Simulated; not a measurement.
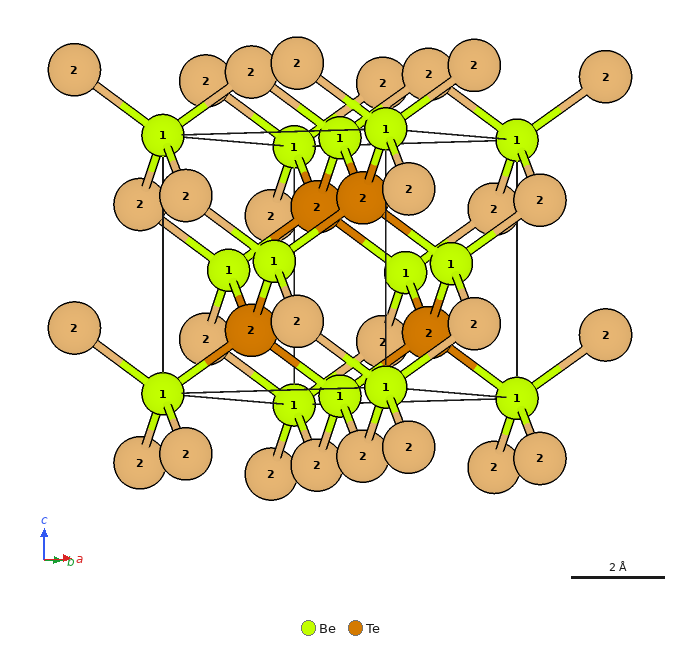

*The structure as given in the input (ball-and-stick view of the cell 4 times as large as that of the calculation, set on its symmetry axes, seen at an oblique angle; neighbours outside the cell are drawn fainter; atoms are numbered from 1 in the order of the input). An atom can appear more than once, as a periodic image.*

Near neighbours in the periodic cell (some may lie outside the picture): Be has 4 Te at 2.42 Å; Te has 4 Be at 2.42 Å.

# Run report: BeTe, phonon calculation (part 1 of 2)

BeTe (F-43m, 2 atoms in the cell), computed with DFT, PBEsol, all-electron LAPW, scalar-relativistic; harmonic phonons by finite displacements, no spin polarisation.

The structure derives from an entry of the Crystallography Open Database. It belongs to a series of runs on one base structure; here: volume scaled by 0.985. Figures and captions count atoms from 1; the log counts them from 0 in places.

## Input file
```yaml
crystal:
  lattice:
    - [0.0, 2.78870117755, 2.78870117755]
    - [2.78870117755, 0.0, 2.78870117755]
    - [2.78870117755, 2.78870117755, 0.0]
  atoms:
    - { symbol: Be, position: [0.0, 0.0, 0.0] }
    - { symbol: Te, position: [0.75, 0.75, 0.75] }
kpoints:
  mp_grid: { grid: [6, 6, 6] }
scf:
  occupations: { method: fixed }
hamiltonian:
  xc: pbesol
  pseudopotentials: { kind: all_electron, lapw: { basis_error: 0.0005 } }
phonons:
  qmesh: [2, 2, 2]
  qpath:
    path:
      - [0.0, 0.0, 0.0]
      - [-0.5, -0.5, 0.0]
      - [-0.375, -0.375, 0.25]
      - [-0.375, 0.0, 0.375]
      - [0.0, 0.0, 0.0]
      - [0.0, 0.0, 0.5]
      - [-0.5, -0.25, 0.25]
      - [-0.5, -0.5, 0.0]
    npoints: 6
  temperatures: { t_min: 0, t_max: 1000, t_step: 100 }
```

Launched with:
```bash
dft run input.yaml --threads 1 --pin off --max-ram 3072MiB --backend cpu --events-out ev --progress --plain --runs-dir out
```

## Output
```
LAPW: plane waves up to 8.344 Å⁻¹, error target 5.0e-4 eV per atom; small_component_spin mean_spin; Be in spheres of 0.934 Å, 4 of its electrons in bands, Dirac shells []; Te in spheres of 1.408 Å, 24 of its electrons in bands, Dirac shells [] (how accurate: hamiltonian.pseudopotentials.lapw.basis_error, Limitations)
Engine: dft, aarch64-unknown-linux-gnu
Pseudopotentials: kind: all_electron
Pseudopotential: Be, LAPW, valence charge 4, lapw/all_electron/scalar/gaussian/Be, Koelling and Harmon's equation, gaussian nucleus
Pseudopotential: Te, LAPW, valence charge 24, lapw/all_electron/scalar/gaussian/Te, Koelling and Harmon's equation, gaussian nucleus
Functional definition: PBEsol
  exchange = pbesol_x
  correlation = pbesol_c
davidson cushion auto → on  (no smearing: the cushion is to keep the highest requested band from converging to the state above it; pin scf.eigensolver.cushion to override)
Crystal: 4 atoms, lattice volume = 86.749 Å³
Basis set: ecut = 265.2351057419032 eV, 855 PW (Γ), FFT grids on a1, a2, −a1+a2+a3, exchange–correlation at level 2
Bands: 34, of which v1, the nominal top of the filled ones, is band 28 counted from 1 (27 counted from 0)
Symmetry: 16 space group operations
k-points: 20 of 108 (time reversal used)
Non-local potential: Be, projectors of the file, none
Non-local potential: Te, projectors of the file, none
Initial density: superposition of atomic densities (chi_scale 0.1, normalization cell, long waves kept (reshape's long-wave potential 0.00 eV rms))
Initial wavefunctions: plane waves of lowest kinetic energy (no species holds an atomic orbital)
Functional: x = pbesol(κ = 0.804, μ = 0.12345679012345678), c = pbesol(β = 0.046)
iter 1 solved again at ethr=1.67e-3 eV; its pass at ethr=1.00e-1 eV (dr2=9.38e-1 eV) is discarded
SCF iter   1: F=—  HF=-370412.605331 eV  |F-HF|=—  |Δ(HF+E_count)|=         —  Δρ=2.78e-2  dr2=9.40e-1  ethr=1.67e-3  ⟨swp⟩=2.0  Hψ=4898  notcnv=0
preconditioner: auto → Resta (q_TF=auto, 2.536 Å⁻¹)  ε∞=3.7  [insulator: Δε(μ)=1.883 eV  Ē_g=9.686 eV  n_scr=28 (ndim 8)  ℏωp=15.9 eV  f_vac=0.004  ε∞_Penn≈3.7]
SCF iter   2: F=—  HF=-370412.381125 eV  |F-HF|=—  |Δ(HF+E_count)|=   2.24e-1  Δρ=1.56e-2  dr2=3.13e-1  ethr=1.67e-3  ⟨swp⟩=2.3  Hψ=2031  notcnv=0
iter 3 solved again at ethr=3.07e-5 eV; its pass at ethr=5.58e-4 eV (dr2=1.72e-2 eV) is discarded
SCF iter   3: F=—  HF=-370412.292307 eV  |F-HF|=—  |Δ(HF+E_count)|=   8.88e-2  Δρ=3.11e-3  dr2=1.71e-2  ethr=3.07e-5  ⟨swp⟩=2.0  Hψ=3637  notcnv=0
SCF iter   4: F=—  HF=-370412.288560 eV  |F-HF|=—  |Δ(HF+E_count)|=         —  Δρ=1.35e-3  dr2=3.26e-3  ethr=3.06e-5  ⟨swp⟩=3.0  Hψ=2093  notcnv=0
the basis was enlarged: its passes take 292.3 KiB over the memory plan, 1 of 1 planned eigensolver slots
SCF iter   5: F=—  HF=-370412.288912 eV  |F-HF|=—  |Δ(HF+E_count)|=   3.51e-4  Δρ=3.79e-4  dr2=1.59e-4  ethr=5.82e-6  ⟨swp⟩=3.0  Hψ=2093  notcnv=0
SCF iter   6: F=—  HF=-370412.289026 eV  |F-HF|=—  |Δ(HF+E_count)|=   1.15e-4  Δρ=1.01e-4  dr2=8.78e-6  ethr=2.83e-7  ⟨swp⟩=3.2  Hψ=2277  notcnv=0
SCF iter   7: F=—  HF=-370412.289043 eV  |F-HF|=—  |Δ(HF+E_count)|=   1.67e-5  Δρ=1.20e-5  dr2=1.95e-7  ethr=1.57e-8  ⟨swp⟩=3.8  Hψ=2325  notcnv=0
SCF iter   8: F=—  HF=-370412.289043 eV  |F-HF|=—  |Δ(HF+E_count)|=   3.31e-7  Δρ=3.49e-6  dr2=1.71e-8  ethr=3.47e-10  ⟨swp⟩=3.8  Hψ=2311  notcnv=0
SCF iter   9: F=-370412.289043 eV  HF=-370412.289043 eV  |F-HF|=7.57e-10  |Δ(HF+E_count)|=   1.24e-8  Δρ=7.83e-7  dr2=7.93e-10  ethr=3.05e-11  ⟨swp⟩=3.2  Hψ=2252  notcnv=0
SCF 1 converged in 9 iterations: F = -370412.289043 eV  dr2 = 7.93e-10
Symmetry: 1 space group operations
k-points: 56 of 108 (time reversal used)
Initial density: handed on by an earlier stage of this run
Initial wavefunctions: plane waves of lowest kinetic energy (no species holds an atomic orbital; no wavefunctions were taken with the density)
iter 1 solved again at ethr=2.22e-7 eV; its pass at ethr=1.00e-1 eV (dr2=1.24e-4 eV) is discarded
SCF iter   1: F=—  HF=-370412.288700 eV  |F-HF|=—  |Δ(HF+E_count)|=         —  Δρ=2.90e-4  dr2=8.68e-5  ethr=2.22e-7  ⟨swp⟩=5.2  Hψ=17130  notcnv=0
preconditioner: auto → Resta (q_TF=auto, 2.536 Å⁻¹)  ε∞=3.7  [insulator: Δε(μ)=1.768 eV  Ē_g=9.709 eV  n_scr=28 (ndim 8)  ℏωp=15.9 eV  f_vac=0.045  ε∞_Penn≈3.7]
SCF iter   2: F=—  HF=-370412.288683 eV  |F-HF|=—  |Δ(HF+E_count)|=   1.72e-5  Δρ=1.60e-4  dr2=2.46e-5  ethr=1.55e-7  ⟨swp⟩=2.5  Hψ=5732  notcnv=0
iter 3 solved again at ethr=1.25e-9 eV; its pass at ethr=4.39e-8 eV (dr2=7.02e-7 eV) is discarded
SCF iter   3: F=—  HF=-370412.288678 eV  |F-HF|=—  |Δ(HF+E_count)|=   4.82e-6  Δρ=2.48e-5  dr2=7.03e-7  ethr=1.25e-9  ⟨swp⟩=2.1  Hψ=10388  notcnv=0
SCF iter   4: F=—  HF=-370412.288678 eV  |F-HF|=—  |Δ(HF+E_count)|=   1.61e-7  Δρ=7.42e-6  dr2=6.86e-8  ethr=1.25e-9  ⟨swp⟩=3.0  Hψ=6061  notcnv=0
SCF iter   5: F=—  HF=-370412.288678 eV  |F-HF|=—  |Δ(HF+E_count)|=   7.92e-9  Δρ=2.12e-6  dr2=7.75e-9  ethr=1.22e-10  ⟨swp⟩=3.0  Hψ=6010  notcnv=0
SCF iter   6: F=—  HF=-370412.288678 eV  |F-HF|=—  |Δ(HF+E_count)|=   2.15e-9  Δρ=9.35e-7  dr2=1.35e-9  ethr=1.38e-11  ⟨swp⟩=3.0  Hψ=6321  notcnv=0
SCF iter   7: F=-370412.288678 eV  HF=-370412.288678 eV  |F-HF|=1.16e-10  |Δ(HF+E_count)|=  3.49e-10  Δρ=2.31e-7  dr2=7.28e-11  ethr=3.81e-12 (applied; sched 2.40e-12)  ⟨swp⟩=3.0  Hψ=6214  notcnv=0
SCF 2 converged in 7 iterations: F = -370412.288678 eV  dr2 = 7.28e-11
iter 1 solved again at ethr=4.16e-7 eV; its pass at ethr=1.00e-1 eV (dr2=2.33e-4 eV) is discarded
SCF iter   1: F=—  HF=-370412.288673 eV  |F-HF|=—  |Δ(HF+E_count)|=         —  Δρ=3.53e-4  dr2=1.91e-4  ethr=4.16e-7  ⟨swp⟩=4.8  Hψ=16613  notcnv=0
preconditioner: auto → Resta (q_TF=auto, 2.536 Å⁻¹)  ε∞=3.7  [insulator: Δε(μ)=1.780 eV  Ē_g=9.709 eV  n_scr=28 (ndim 8)  ℏωp=15.9 eV  f_vac=0.045  ε∞_Penn≈3.7]
SCF iter   2: F=—  HF=-370412.288628 eV  |F-HF|=—  |Δ(HF+E_count)|=   4.50e-5  Δρ=1.86e-4  dr2=3.90e-5  ethr=3.42e-7  ⟨swp⟩=3.0  Hψ=5874  notcnv=0
iter 3 solved again at ethr=3.64e-9 eV; its pass at ethr=6.97e-8 eV (dr2=2.04e-6 eV) is discarded
SCF iter   3: F=—  HF=-370412.288619 eV  |F-HF|=—  |Δ(HF+E_count)|=   9.54e-6  Δρ=4.55e-5  dr2=2.04e-6  ethr=3.64e-9  ⟨swp⟩=2.0  Hψ=10272  notcnv=0
SCF iter   4: F=—  HF=-370412.288618 eV  |F-HF|=—  |Δ(HF+E_count)|=   3.35e-7  Δρ=9.98e-6  dr2=1.15e-7  ethr=3.64e-9  ⟨swp⟩=3.0  Hψ=5998  notcnv=0
SCF iter   5: F=—  HF=-370412.288618 eV  |F-HF|=—  |Δ(HF+E_count)|=   2.04e-8  Δρ=2.32e-6  dr2=5.64e-9  ethr=2.06e-10  ⟨swp⟩=3.0  Hψ=5982  notcnv=0
SCF iter   6: F=-370412.288618 eV  HF=-370412.288618 eV  |F-HF|=2.91e-10  |Δ(HF+E_count)|=   2.97e-9  Δρ=5.38e-7  dr2=4.25e-10  ethr=1.01e-11  ⟨swp⟩=3.0  Hψ=6250  notcnv=0
SCF 3 converged in 6 iterations: F = -370412.288618 eV  dr2 = 4.25e-10
Basis set: ecut = 265.2351057419032 eV, 845 PW (Γ), FFT grids on a1, a2, −a2+a3, exchange–correlation at level 2
Symmetry: 12 space group operations
k-points: 16 of 108 (time reversal used)
iter 1 solved again at ethr=1.67e-3 eV; its pass at ethr=1.00e-1 eV (dr2=9.38e-1 eV) is discarded
SCF iter   1: F=—  HF=-370412.605334 eV  |F-HF|=—  |Δ(HF+E_count)|=         —  Δρ=2.78e-2  dr2=9.40e-1  ethr=1.67e-3  ⟨swp⟩=2.0  Hψ=3915  notcnv=0
preconditioner: auto → Resta (q_TF=auto, 2.536 Å⁻¹)  ε∞=3.7  [insulator: Δε(μ)=1.883 eV  Ē_g=9.720 eV  n_scr=28 (ndim 8)  ℏωp=15.9 eV  f_vac=0.005  ε∞_Penn≈3.7]
SCF iter   2: F=—  HF=-370412.380933 eV  |F-HF|=—  |Δ(HF+E_count)|=   2.24e-1  Δρ=1.56e-2  dr2=3.12e-1  ethr=1.67e-3  ⟨swp⟩=2.3  Hψ=1636  notcnv=0
iter 3 solved again at ethr=3.06e-5 eV; its pass at ethr=5.57e-4 eV (dr2=1.71e-2 eV) is discarded
SCF iter   3: F=—  HF=-370412.292297 eV  |F-HF|=—  |Δ(HF+E_count)|=   8.86e-2  Δρ=3.10e-3  dr2=1.70e-2  ethr=3.06e-5  ⟨swp⟩=2.0  Hψ=2926  notcnv=0
SCF iter   4: F=—  HF=-370412.288559 eV  |F-HF|=—  |Δ(HF+E_count)|=         —  Δρ=1.35e-3  dr2=3.24e-3  ethr=3.04e-5  ⟨swp⟩=3.0  Hψ=1686  notcnv=0
the basis was enlarged: its passes take 292.3 KiB over the memory plan, 1 of 1 planned eigensolver slots
SCF iter   5: F=—  HF=-370412.288913 eV  |F-HF|=—  |Δ(HF+E_count)|=   3.54e-4  Δρ=3.77e-4  dr2=1.57e-4  ethr=5.79e-6  ⟨swp⟩=2.9  Hψ=1684  notcnv=0
SCF iter   6: F=—  HF=-370412.289026 eV  |F-HF|=—  |Δ(HF+E_count)|=   1.13e-4  Δρ=1.01e-4  dr2=8.72e-6  ethr=2.81e-7  ⟨swp⟩=3.4  Hψ=1836  notcnv=0
SCF iter   7: F=—  HF=-370412.289043 eV  |F-HF|=—  |Δ(HF+E_count)|=   1.66e-5  Δρ=1.20e-5  dr2=1.94e-7  ethr=1.56e-8  ⟨swp⟩=3.9  Hψ=1871  notcnv=0
SCF iter   8: F=—  HF=-370412.289043 eV  |F-HF|=—  |Δ(HF+E_count)|=   3.29e-7  Δρ=3.47e-6  dr2=1.68e-8  ethr=3.46e-10  ⟨swp⟩=3.8  Hψ=1855  notcnv=0
SCF iter   9: F=-370412.289043 eV  HF=-370412.289043 eV  |F-HF|=1.16e-10  |Δ(HF+E_count)|=   1.25e-8  Δρ=7.91e-7  dr2=8.11e-10  ethr=2.99e-11  ⟨swp⟩=3.3  Hψ=1809  notcnv=0
SCF 4 converged in 9 iterations: F = -370412.289043 eV  dr2 = 8.11e-10
Symmetry: 2 space group operations
k-points: 34 of 108 (time reversal used)
iter 1 solved again at ethr=2.45e-7 eV; its pass at ethr=1.00e-1 eV (dr2=1.37e-4 eV) is discarded
SCF iter   1: F=—  HF=-370412.288700 eV  |F-HF|=—  |Δ(HF+E_count)|=         —  Δρ=2.89e-4  dr2=9.50e-5  ethr=2.45e-7  ⟨swp⟩=5.0  Hψ=10305  notcnv=0
preconditioner: auto → Resta (q_TF=auto, 2.536 Å⁻¹)  ε∞=3.7  [insulator: Δε(μ)=1.779 eV  Ē_g=9.737 eV  n_scr=28 (ndim 8)  ℏωp=15.9 eV  f_vac=0.047  ε∞_Penn≈3.7]
SCF iter   2: F=—  HF=-370412.288681 eV  |F-HF|=—  |Δ(HF+E_count)|=   1.88e-5  Δρ=1.59e-4  dr2=2.49e-5  ethr=1.70e-7  ⟨swp⟩=3.0  Hψ=3551  notcnv=0
iter 3 solved again at ethr=1.84e-9 eV; its pass at ethr=4.44e-8 eV (dr2=1.03e-6 eV) is discarded
SCF iter   3: F=—  HF=-370412.288676 eV  |F-HF|=—  |Δ(HF+E_count)|=   5.04e-6  Δρ=2.94e-5  dr2=1.03e-6  ethr=1.84e-9  ⟨swp⟩=2.0  Hψ=6328  notcnv=0
SCF iter   4: F=—  HF=-370412.288676 eV  |F-HF|=—  |Δ(HF+E_count)|=   1.91e-7  Δρ=7.58e-6  dr2=9.60e-8  ethr=1.84e-9  ⟨swp⟩=3.0  Hψ=3708  notcnv=0
SCF iter   5: F=—  HF=-370412.288676 eV  |F-HF|=—  |Δ(HF+E_count)|=   3.49e-9  Δρ=2.38e-6  dr2=9.12e-9  ethr=1.72e-10  ⟨swp⟩=3.0  Hψ=3688  notcnv=0
SCF iter   6: F=—  HF=-370412.288676 eV  |F-HF|=—  |Δ(HF+E_count)|=   2.68e-9  Δρ=9.14e-7  dr2=1.12e-9  ethr=1.63e-11  ⟨swp⟩=3.0  Hψ=3826  notcnv=0
SCF iter   7: F=-370412.288676 eV  HF=-370412.288676 eV  |F-HF|=1.16e-10  |Δ(HF+E_count)|=  4.66e-10  Δρ=2.42e-7  dr2=7.30e-11  ethr=3.68e-12 (applied; sched 1.99e-12)  ⟨swp⟩=3.0  Hψ=3660  notcnv=0
SCF 5 converged in 7 iterations: F = -370412.288676 eV  dr2 = 7.30e-11
iter 1 solved again at ethr=2.35e-7 eV; its pass at ethr=1.00e-1 eV (dr2=1.32e-4 eV) is discarded
```

Cost: the PBEsol phonon run behind this took 5.9 min of wall time on one thread of Arm Neoverse V2, with a peak memory of 0.5 GiB. The host was shared, so the time is rough. The program was a development build.
